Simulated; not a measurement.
Si6Cl (slab)

The calculation's input:

```
crystal:
  lattice:
    - [3.8675355695, 0.0, 0.0]
    - [0.0, 5.4695212554, 0.0]
    - [0.0, 0.0, 19.2238421361]
  atoms:
    - { symbol: Si, position: [0.5, 0.0, 0.2080749505] }
    - { symbol: Si, position: [0.0, 0.25, 0.2080749505] }
    - { symbol: Si, position: [0.0, 0.5024402202, 0.3062860998] }
    - { symbol: Si, position: [0.5, 0.7475597798, 0.3062860998] }
    - { symbol: Si, position: [0.5, 0.0098635024, 0.4017845174] }
    - { symbol: Si, position: [0.0, 0.2401364976, 0.4017845174] }
    - { symbol: Cl, position: [0.5, 0.1765301691, 0.5044031807], spin: 1.0 }
basis:
  ecutwfc: 420
kpoints:
  mp_grid: { grid: [7, 5, 1] }
hamiltonian:
  xc: pbe
  pseudopotentials: { kind: paw, paw: { folder: soft_1 } }
scf:
  occupations: { method: gaussian, width: 0.05 }
output:
  forces: true
  eigenvalues: true
  populations: true
  write_density: true
  write_potential: true
  elf: true
  volumetric_format: npy
magnetization:
  spin_polarized: true
relax:
  adjacent_minimum: "off"
  f_tol: 0.025
  max_steps: 16
  constraints: [{ sites: [0, 1, 2, 3, 4, 5] }, { sites: [6], fix: xy }]
efield:
  axis: 3
  dipole_correction: true
  ramp_width: 0.04
```

Launched as:

```sh
dft run input.yaml --threads 2 --pin off --max-ram 6144MiB --backend cpu --events-out ev --progress --plain --runs-dir out
```

The fields are those of the run's last geometry, not of the input's.

A point of a scan over the structure, not its minimum; not relaxed (largest force 1.1 eV/Å); PAW files of the earlier set (soft_1); the program warned that a starting moment wasn't kept; spin-polarised, but the moments vanished.

Level of theory: DFT PBE, scalar-relativistic, plane waves, PAW.

The density is the valence pseudo-density of a PAW calculation; it isn't the true density close to the nuclei.

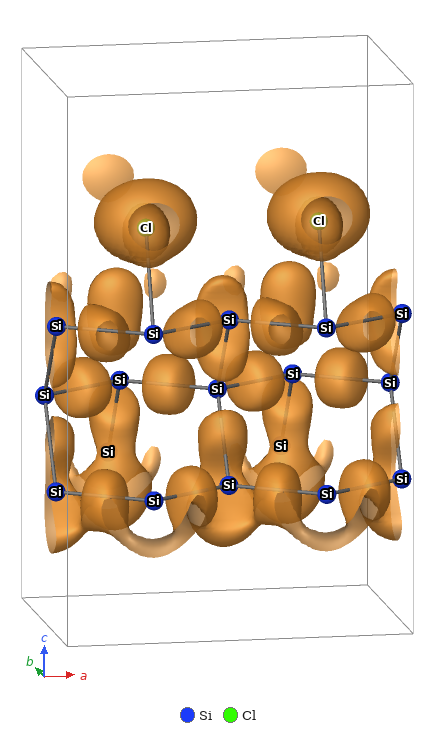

Figure 1. Isosurface of the electron localisation function at 0.8 (orange), seen slightly off an axis. Only the valence region is drawn (cores and ρ < 0.01 e/Å³ removed). Sticks mark near contacts.

Q: What do the ELF domains correspond to?

A: The surface consists of six regions between bonded Si–Si atoms, one region wrapped around Cl (its valence shell) and channels that run through the cell in one direction, counted in one cell of 7 atoms. Counts are for one cell; the picture repeats the cell along the surface. Profiles from the grid: Si–Si (2.31 Å): the ELF peaks at about 0.95 between the atoms. Si–Cl (2.39 Å): the ELF peaks at about 0.80 between the atoms.

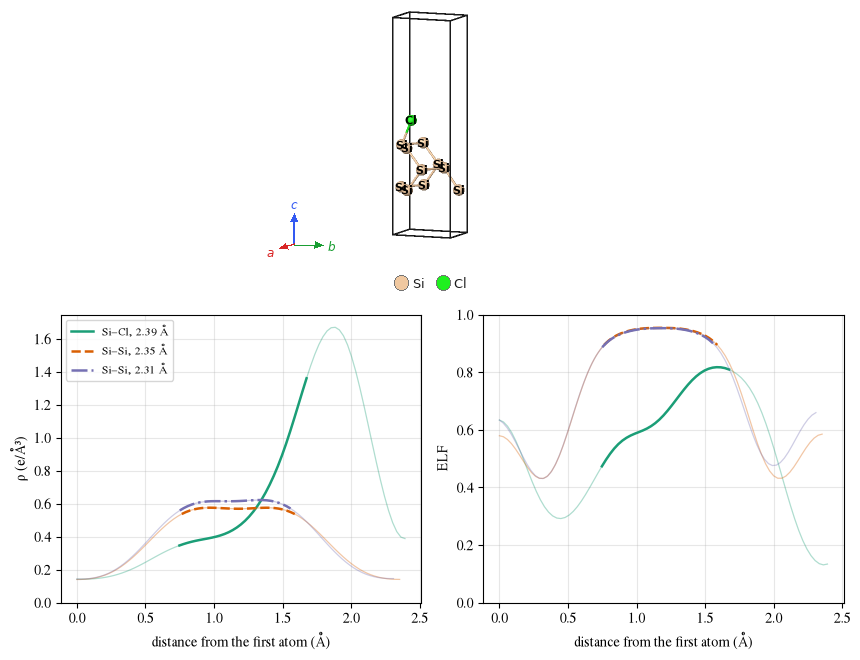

Figure 2. Valence electron density and electron localisation function along straight lines between neighbouring atoms. Thin, pale parts lie inside the atomic spheres. The structure is drawn too.

Q: What can be read from the curves?

A: Si–Cl (2.39 Å): ρ at the midpoint is about 0.47 e/Å³; the ELF peaks at about 0.80 between the atoms.
Si–Si (2.35 Å): ρ at the midpoint is about 0.57 e/Å³; the ELF peaks at about 0.95 between the atoms.
Si–Si (2.31 Å): the density is about 0.61 e/Å³ at the midpoint; the ELF peaks at about 0.95 between the atoms.

Q: Metal or insulator at this level of theory?

A: It is metallic or semimetallic at this level of theory: no gap opens.

Cost: the PBE relaxation behind this (7 atoms in its input) took 84 s on 2 threads of Arm Neoverse V2, with a peak memory of 0.65 GiB. The host was shared, and the program was a development build.
